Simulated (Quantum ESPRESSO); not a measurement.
## Energy-loss spectra of SrO at finite momentum

What would EELS show for SrO at finite q? The cell comes from an older database entry, whose edges can differ from later determinations, mostly by under a per cent.

Main program and level: Quantum ESPRESSO 7.5; DFT, PBE, plane waves with norm-conserving potentials (PseudoDojo), scalar-relativistic, Liouville-Lanczos linear response at finite momentum transfer.

The database entry behind the starting cell differs from later determinations by our own check (about 0.5 % short), so it need not match the best structure at ambient conditions.

**1. Starting point**

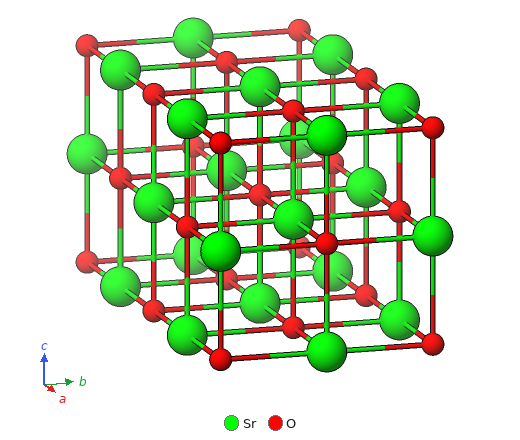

Start, viewed slightly off an axis; strontium green, oxygen red. 2×1×1 cells are drawn. This picture shows the conventional cell, with its axes. Some periodic images of atoms are drawn too.

**2. Ground state**

The self-consistent density comes first; it also tells whether there is a gap, which decides the occupations and the need for a Drude term.

This step: DFT, PBE, plane waves with norm-conserving potentials (PseudoDojo), scalar-relativistic, ground state (Quantum ESPRESSO 7.5).

The input, scf.in:

```
&control
  calculation = 'scf'
  prefix = 'x'
  outdir = './tmp'
  pseudo_dir = './'
  verbosity = 'high'
/
&system
  ibrav = 0
  nat = 2
  ntyp = 2
  ecutwfc = 90
  occupations = 'smearing'
  smearing = 'fd'
  degauss = 0.003675
  nbnd = 12
/
&electrons
  conv_thr = 1e-09
  electron_maxstep = 100
/
ATOMIC_SPECIES
  Sr 1.0 Sr.upf
  O 1.0 O.upf
CELL_PARAMETERS angstrom
  0.000000000000 2.566300000000 2.566300000000
  2.566300000000 0.000000000000 2.566300000000
  2.566300000000 2.566300000000 0.000000000000
ATOMIC_POSITIONS crystal
  Sr 0.500000000000 0.500000000000 0.500000000000
  O 0.000000000000 0.000000000000 0.000000000000
K_POINTS automatic
  8 8 8 0 0 0
```

Started as:

```console
> mpirun -n 4 pw.x -nk 4 -in scf.in
```

The program printed:

```text
for quantum simulation of materials; please cite

     using ibrav=0 with symmetry is DISCOURAGED, use correct ibrav instead

     G-vector sticks info
     --------------------
     sticks:   dense  smooth     PW     G-vecs:    dense   smooth      PW
     Sum        1159    1159    349                26301    26301    4279

     Using Slab Decomposition

     bravais-lattice index     =            0
     lattice parameter (alat)  =       6.8584  a.u.
[...]
hartree contribution      =      16.60578664 Ry
     xc contribution           =     -25.29819217 Ry
     ewald contribution        =     -77.77018127 Ry

     convergence has been achieved in   9 iterations

     XML data file, charge density, pseudopotentials, collected wavefunctions

                                        0.00s GPU  (     313 calls)

=------------------------------------------------------------------------------=
   JOB DONE.
=------------------------------------------------------------------------------=
[key lines of the parts left out:]
!    total energy              =    -101.78264891 Ry
the Fermi energy is    10.2487 ev
```

Elapsed: 8.1 s, on 4 MPI ranks of Arm Neoverse V1, shared host; peak memory 0.07 GiB.

Read-outs, printed or worked out from the files:

* total energy: -101.8 Ry
* gap on the k-mesh: 3.320 eV
* direct gap on the mesh: 3.394 eV

There is a gap, 3.32 eV on this mesh (points off the mesh can give less).

**3. Ground state with the final occupations**

With the gap or the metal settled, the ground state is repeated with the fitting occupations, and the later steps take its density.

scf.in: that of step 2 with these lines changed.

```diff
@@ -12,6 +12,3 @@
   ecutwfc = 90
-  occupations = 'smearing'
-  smearing = 'fd'
-  degauss = 0.003675
-  nbnd = 12
+  occupations = 'fixed'
 /
```

Started as:

```console
> mpirun -n 4 pw.x -nk 4 -in scf.in
```

The program printed:

```text
[banner, memory and clock lines left out]

     using ibrav=0 with symmetry is DISCOURAGED, use correct ibrav instead

     G-vector sticks info

     bravais-lattice index     =            0
     lattice parameter (alat)  =       6.8584  a.u.
     unit-cell volume          =     228.1124 (a.u.)^3
     number of atoms/cell      =            2
     number of atomic types    =            2
     number of electrons       =        16.00
     number of Kohn-Sham states=            8
[...]
!    total energy              =    -101.78264891 Ry
     estimated scf accuracy    <          2.7E-10 Ry

     The total energy is the sum of the following terms:
     one-electron contribution =     -15.31998967 Ry
     hartree contribution      =      16.60568931 Ry
     xc contribution           =     -25.29816727 Ry
     ewald contribution        =     -77.77018127 Ry

     convergence has been achieved in  16 iterations

     XML data file, charge density, pseudopotentials, collected wavefunctions

                                        0.00s GPU  (     499 calls)
```

The job ended after 9.4 s (4 MPI ranks; peak memory 0.07 GiB; 37 s of CPU time).

**4. Loss function, TDDFT**

At finite momentum transfer the loss function −Im 1/ε shows plasmons and single-particle transitions.

This step: DFT, PBE, plane waves with norm-conserving potentials (PseudoDojo), scalar-relativistic, Liouville-Lanczos linear response at finite momentum transfer (Quantum ESPRESSO 7.5).

The input, eels.in:

```
&lr_input
  prefix = 'x'
  outdir = './tmp'
  restart = .false.
/
&lr_control
  calculator = 'lanczos'
  itermax = 300
  q1 = 0.17329
  q2 = 0.0
  q3 = 0.0
  approximation = 'TDDFT'
  pseudo_hermitian = .true.
/
```

The input, spectrum.in:

```
&lr_input
  prefix = 'x'
  outdir = './tmp'
  eels = .true.
  itermax0 = 300
  itermax = 20000
  extrapolation = 'osc'
  epsil = 0.02205
  units = 1
  start = 0.0
  end = 40
  increment = 0.08
/
```

Started as:

```console
> mpirun -n 4 turbo_eels.x -nk 4 -in eels.in
> turbo_spectrum.x -in spectrum.in
```

The program printed:

```text
[banner, memory and clock lines left out]

     IMPORTANT: XC functional enforced from input :
     Exchange-correlation= PBE
                           (   1   4   3   4   0   0   0)
     Any further DFT definition will be discarded

     G-vector sticks info

     I. Timrov, N. Vast, R. Gebauer, and S. Baroni,
     Electron energy loss and inelastic x-ray scattering cross sections
     from time-dependent density-functional perturbation theory
     Phys. Rev. B 88, 064301 (2013); ibid. 91, 139901 (2015).

     I. Timrov, N. Vast, R. Gebauer, and S. Baroni,
     to time-dependent density-functional perturbation theory
     Comp. Phys. Commun. 196, 460 (2015).

     O. Motornyi, N. Vast, I. Timrov, O. Baseggio, S. Baroni, and A. Dal Corso
     Electron energy loss spectroscopy of bulk gold with ultrasoft
     pseudopotentials and the Liouville-Lanczos method
     Phys. Rev. B  102, 035156 (2020).

     Using the TDDFT approximation

     Transferred momentum: q = (   0.17329   0.00000   0.00000  ) in units 2*pi/a

     G-vector sticks info

     bravais-lattice index     =            0
     lattice parameter (alat)  =       6.8584  a.u.
     unit-cell volume          =     228.1124 (a.u.)^3
     number of atoms/cell      =            2
     number of atomic types    =            2
     number of electrons       =        16.00
     number of Kohn-Sham states=            8
     kinetic-energy cutoff     =      90.0000  Ry
     charge density cutoff     =     360.0000  Ry
     Exchange-correlation= PBE
                           (   1   4   3   4   0   0   0)

     celldm(1)=   6.858376  celldm(2)=   0.000000  celldm(3)=   0.000000
     celldm(4)=   0.000000  celldm(5)=   0.000000  celldm(6)=   0.000000

     crystal axes: (cart. coord. in units of alat)
               a(1) = (   0.000000   0.707107   0.707107 )
               a(2) = (   0.707107   0.000000   0.707107 )
               a(3) = (   0.707107   0.707107   0.000000 )

     reciprocal axes: (cart. coord. in units 2 pi/alat)
               b(1) = ( -0.707107  0.707107  0.707107 )
               b(2) = (  0.707107 -0.707107  0.707107 )
               b(3) = (  0.707107  0.707107 -0.707107 )

     ./Sr.upf
     Pseudo is Norm-conserving + core correction, Zval = 10.0
     Generated using ONCVPSP code by D. R. Hamann
     Using radial grid of 1834 points,  6 beta functions with:
                l(1) =   0
                l(2) =   0
                l(3) =   1
                l(4) =   1
                l(5) =   2
                l(6) =   2

     ./O.upf
     Pseudo is Norm-conserving + core correction, Zval =  6.0
     Generated using ONCVPSP code by D. R. Hamann
     Using radial grid of  936 points,  5 beta functions with:
                l(1) =   0
                l(2) =   0
                l(3) =   1
                l(4) =   1
                l(5) =   2

     atomic species   valence    mass     pseudopotential
     Sr               10.00     1.00000     Sr( 1.00)
     O                 6.00     1.00000     O ( 1.00)

     48 Sym. Ops., with inversion, found

   Cartesian axes

     site n.     atom                  positions (alat units)
         1        Sr     tau(   1) = (   0.7071068   0.7071068   0.7071068  )
         2        O      tau(   2) = (   0.0000000   0.0000000   0.0000000  )

     number of k points=   200

     Number of k-points >= 100: set verbosity='high' to print them.

     Dense  grid:    26301 G-vectors     FFT dimensions: (  45,  45,  45)

     The potential is recalculated from file :

     Starting wfcs are    9 atomic wfcs

     Band Structure Calculation
     Davidson diagonalization with overlap

     ethr =  1.00E-11,  avg # of iterations = 14.5

     End of band structure calculation

     Number of k-points >= 100: set verbosity='high' to print the bands.

     highest occupied level (ev):     8.0942

     XML data file, pseudopotentials, collected wavefunctions

     bravais-lattice index     =            0
     lattice parameter (a_0)   =       6.8584  a.u.
     unit-cell volume          =     228.1124 (a.u.)^3
     number of atoms/cell      =            2
     number of atomic types    =            2
     kinetic-energy cut-off    =      90.0000  Ry
     charge density cut-off    =     360.0000  Ry
     Exchange-correlation= PBE
                           (   1   4   3   4   0   0   0)

     celldm(1)=    6.85838  celldm(2)=    0.00000  celldm(3)=    0.00000
     celldm(4)=    0.00000  celldm(5)=    0.00000  celldm(6)=    0.00000

     crystal axes: (cart. coord. in units of a_0)
               a(1) = (  0.0000  0.7071  0.7071 )
               a(2) = (  0.7071  0.0000  0.7071 )
               a(3) = (  0.7071  0.7071  0.0000 )

     reciprocal axes: (cart. coord. in units 2 pi/a_0)
               b(1) = ( -0.7071  0.7071  0.7071 )
               b(2) = (  0.7071 -0.7071  0.7071 )
               b(3) = (  0.7071  0.7071 -0.7071 )

     Atoms inside the unit cell:

   Cartesian axes

     site n.  atom      mass           positions (a_0 units)
        1     Sr      1.0000   tau( 1) = (    0.70711    0.70711    0.70711  )
        2     O       1.0000   tau( 2) = (    0.00000    0.00000    0.00000  )

      8 Sym.Ops. (no q -> -q+G )

                                    s                        frac. trans.

      isym =  1     identity

 cryst.   s( 1) = (     1          0          0      )
                  (     0          1          0      )
                  (     0          0          1      )

 cart.    s( 1) = (  1.0000000 -0.0000000  0.0000000 )
                  ( -0.0000000  1.0000000  0.0000000 )
                  ( -0.0000000  0.0000000  1.0000000 )

 cryst.   s( 2) = (    -1          0          0      )
                  (    -1          0          1      )
                  (    -1          1          0      )

 cart.    s( 2) = (  1.0000000  0.0000000 -0.0000000 )
                  ( -0.0000000 -1.0000000 -0.0000000 )
                  ( -0.0000000 -0.0000000 -1.0000000 )

 cryst.   s( 3) = (     0         -1          1      )
                  (     0          0          1      )
                  (    -1          0          1      )

 cart.    s( 3) = (  1.0000000 -0.0000000 -0.0000000 )
                  ( -0.0000000 -0.0000000  1.0000000 )
                  ( -0.0000000 -1.0000000  0.0000000 )

 cryst.   s( 4) = (     0          1         -1      )
                  (    -1          1          0      )
                  (     0          1          0      )

 cart.    s( 4) = (  1.0000000  0.0000000  0.0000000 )
                  ( -0.0000000  0.0000000 -1.0000000 )
                  ( -0.0000000  1.0000000 -0.0000000 )

 cryst.   s( 5) = (     0         -1          1      )
[...]
cart.    s( 5) = (  1.0000000 -0.0000000 -0.0000000 )
[...]
cryst.   s( 6) = (     0          1         -1      )
[...]
cart.    s( 6) = (  1.0000000  0.0000000  0.0000000 )
[...]
cryst.   s( 7) = (    -1          0          0      )
                  (    -1          1          0      )
                  (    -1          0          1      )

 cart.    s( 7) = (  1.0000000 -0.0000000  0.0000000 )
                  ( -0.0000000 -0.0000000 -1.0000000 )
                  ( -0.0000000 -1.0000000 -0.0000000 )

 cryst.   s( 8) = (     1          0          0      )
                  (     0          0          1      )
                  (     0          1          0      )

 cart.    s( 8) = (  1.0000000  0.0000000 -0.0000000 )
                  ( -0.0000000  0.0000000  1.0000000 )
                  ( -0.0000000  1.0000000  0.0000000 )

     G cutoff =  428.9289  (  26301 G-vectors)     FFT grid: ( 45, 45, 45)
     number of k points=   200
                       cart. coord. in units 2pi/a_0
        k(    1) = (   0.0000000   0.0000000   0.0000000), wk =   0.0039062
        k(    2) = (   0.1732900   0.0000000   0.0000000), wk =   0.0000000
        k(    3) = (   0.0883883   0.0883883  -0.0883883), wk =   0.0156250
        k(    4) = (   0.2616783   0.0883883  -0.0883883), wk =   0.0000000
        k(    5) = (   0.1767767   0.1767767  -0.1767767), wk =   0.0156250
        k(    6) = (   0.3500667   0.1767767  -0.1767767), wk =   0.0000000
        k(    7) = (   0.2651650   0.2651650  -0.2651650), wk =   0.0156250
        k(    8) = (   0.4384550   0.2651650  -0.2651650), wk =   0.0000000
        k(    9) = (  -0.3535534  -0.3535534   0.3535534), wk =   0.0156250
        k(   10) = (  -0.1802634  -0.3535534   0.3535534), wk =   0.0000000
        k(   11) = (   0.1767767   0.0000000   0.0000000), wk =   0.0039062
        k(   12) = (   0.3500667   0.0000000   0.0000000), wk =   0.0000000
        k(   13) = (   0.2651650   0.0883883  -0.0883883), wk =   0.0156250
        k(   14) = (   0.4384550   0.0883883  -0.0883883), wk =   0.0000000
        k(   15) = (   0.3535534   0.1767767  -0.1767767), wk =   0.0156250
        k(   16) = (   0.5268434   0.1767767  -0.1767767), wk =   0.0000000
[...]
k(  193) = (  -0.0000000  -0.1767767  -0.7071068), wk =   0.0156250
        k(  194) = (   0.1732900  -0.1767767  -0.7071068), wk =   0.0000000
        k(  195) = (   0.1767767  -0.0000000  -0.7071068), wk =   0.0078125
        k(  196) = (   0.3500667  -0.0000000  -0.7071068), wk =   0.0000000
        k(  197) = (  -0.1767767  -0.0000000   0.7071068), wk =   0.0078125
        k(  198) = (  -0.0034867  -0.0000000   0.7071068), wk =   0.0000000
        k(  199) = (   0.3535534  -0.0000000  -0.7071068), wk =   0.0078125
        k(  200) = (   0.5268434  -0.0000000  -0.7071068), wk =   0.0000000

     ./Sr.upf
     Pseudo is Norm-conserving + core correction, Zval = 10.0
     Generated using ONCVPSP code by D. R. Hamann
     Using radial grid of 1834 points,  6 beta functions with:
                l(1) =   0
                l(2) =   0
                l(3) =   1
                l(4) =   1
                l(5) =   2
                l(6) =   2

     ./O.upf
     Pseudo is Norm-conserving + core correction, Zval =  6.0
     Generated using ONCVPSP code by D. R. Hamann
     Using radial grid of  936 points,  5 beta functions with:
                l(1) =   0
                l(2) =   0
                l(3) =   1
                l(4) =   1
                l(5) =   2

     LANCZOS LINEAR-RESPONSE SPECTRUM CALCULATION

     Using the pseudo-Hermitian Lanczos algorithm

     Number of Lanczos iterations =    300

     Lanczos iteration:      1
     alpha(00000001)=  0.000000
     beta (00000001)=  0.452608
     gamma(00000001)=  0.452608
     z1=       1  0.000000000000000E+00  0.000000000000000E+00

     Lanczos iteration:      2
     alpha(00000002)=  0.000000
     beta (00000002)=  6.535250
     gamma(00000002)=  6.535250
     z1=       1  0.692564409360882E-01  0.398458568521236E-17

     Lanczos iteration:      3
     alpha(00000003)=  0.000000
     beta (00000003)= 29.705574
     gamma(00000003)= 29.705574
     z1=       1  0.000000000000000E+00  0.000000000000000E+00

     Lanczos iteration:      4
     alpha(00000004)=  0.000000
     beta (00000004)= 40.440006
     gamma(00000004)= 40.440006
     z1=       1 -0.508729491514817E-01  0.544421454028648E-15

     Lanczos iteration:      5
     alpha(00000005)=  0.000000
     beta (00000005)= 40.793204
     gamma(00000005)= 40.793204
     z1=       1  0.000000000000000E+00  0.000000000000000E+00

     Lanczos iteration:      6
     alpha(00000006)=  0.000000
     beta (00000006)= 47.515038
     gamma(00000006)= 47.515038
     z1=       1  0.436760797284370E-01 -0.100446012996826E-14

     Lanczos iteration:      7
     alpha(00000007)=  0.000000
     beta (00000007)= 44.673678
     gamma(00000007)= 44.673678
     z1=       1  0.000000000000000E+00  0.000000000000000E+00

     Lanczos iteration:      8
     alpha(00000008)=  0.000000
     beta (00000008)= 46.438612
     gamma(00000008)= 46.438612
     z1=       1 -0.420161378908675E-01  0.158091462065498E-14

     Lanczos iteration:      9
     alpha(00000009)=  0.000000
     beta (00000009)= 45.023093
     gamma(00000009)= 45.023093
     z1=       1  0.000000000000000E+00  0.000000000000000E+00

     Lanczos iteration:     10
     alpha(00000010)=  0.000000
     beta (00000010)= 45.755999
     gamma(00000010)= 45.755999
     z1=       1  0.413431357332340E-01 -0.218651229743987E-14

[... 280 further cycles ...]
     Lanczos iteration:    291
     alpha(00000291)=  0.000000
     beta (00000291)= 45.695657
     gamma(00000291)= 45.695657
     z1=       1  0.000000000000000E+00  0.000000000000000E+00

     Lanczos iteration:    292
     alpha(00000292)=  0.000000
     beta (00000292)= 45.996142
     gamma(00000292)= 45.996142
     z1=       1 -0.456465802078525E-02 -0.108457883995343E-13

     Lanczos iteration:    293
     alpha(00000293)=  0.000000
     beta (00000293)= 45.710053
     gamma(00000293)= 45.710053
     z1=       1  0.000000000000000E+00  0.000000000000000E+00

     Lanczos iteration:    294
     alpha(00000294)=  0.000000
     beta (00000294)= 45.989925
     gamma(00000294)= 45.989925
     z1=       1  0.453687979617020E-02  0.124197308939112E-13

     Lanczos iteration:    295
     alpha(00000295)=  0.000000
     beta (00000295)= 45.608573
     gamma(00000295)= 45.608573
     z1=       1  0.000000000000000E+00  0.000000000000000E+00

     Lanczos iteration:    296
     alpha(00000296)=  0.000000
     beta (00000296)= 45.982228
     gamma(00000296)= 45.982228
     z1=       1 -0.450001271837145E-02 -0.138966134358911E-13

     Lanczos iteration:    297
     alpha(00000297)=  0.000000
     beta (00000297)= 45.612933
     gamma(00000297)= 45.612933
     z1=       1  0.000000000000000E+00  0.000000000000000E+00

     Lanczos iteration:    298
     alpha(00000298)=  0.000000
     beta (00000298)= 46.080200
     gamma(00000298)= 46.080200
     z1=       1  0.445438114934945E-02  0.152642770883768E-13

     Lanczos iteration:    299
     alpha(00000299)=  0.000000
     beta (00000299)= 45.612460
     gamma(00000299)= 45.612460
     z1=       1  0.000000000000000E+00  0.000000000000000E+00

     Lanczos iteration:    300
     alpha(00000300)=  0.000000
     beta (00000300)= 46.362220
     gamma(00000300)= 46.362220
     z1=       1 -0.438234582909186E-02 -0.164508191198185E-13
     End of Lanczos iterations

     Finished linear response calculation...

                                        0.00s GPU  (     150 calls)
                                        0.00s GPU  (    3750 calls)

     US routines

     EELS routines
                                        0.00s GPU  (     150 calls)
```

The job ended after 4.5 min (4 MPI ranks; peak memory 0.18 GiB; 18 min of CPU time).

This step gave:

* f-sum rule violated by: 42.56 %
* centre of weight of the strongest loss peak in the window: 32.38 eV

(Part 1 of 2 ends here.)

[Machine, clock, banner and «Message from routine» lines are left out of the logs.]

[Logs are printed without paths, hosts, clocks, repeated set-up lines and the standing remarks that a program may print on its own settings, such as how far it seeks lower states.]

[Hosts, paths, dates, database ids (printed as entryN), source tags and the programs' standing remarks are cut or masked in the printed files.]
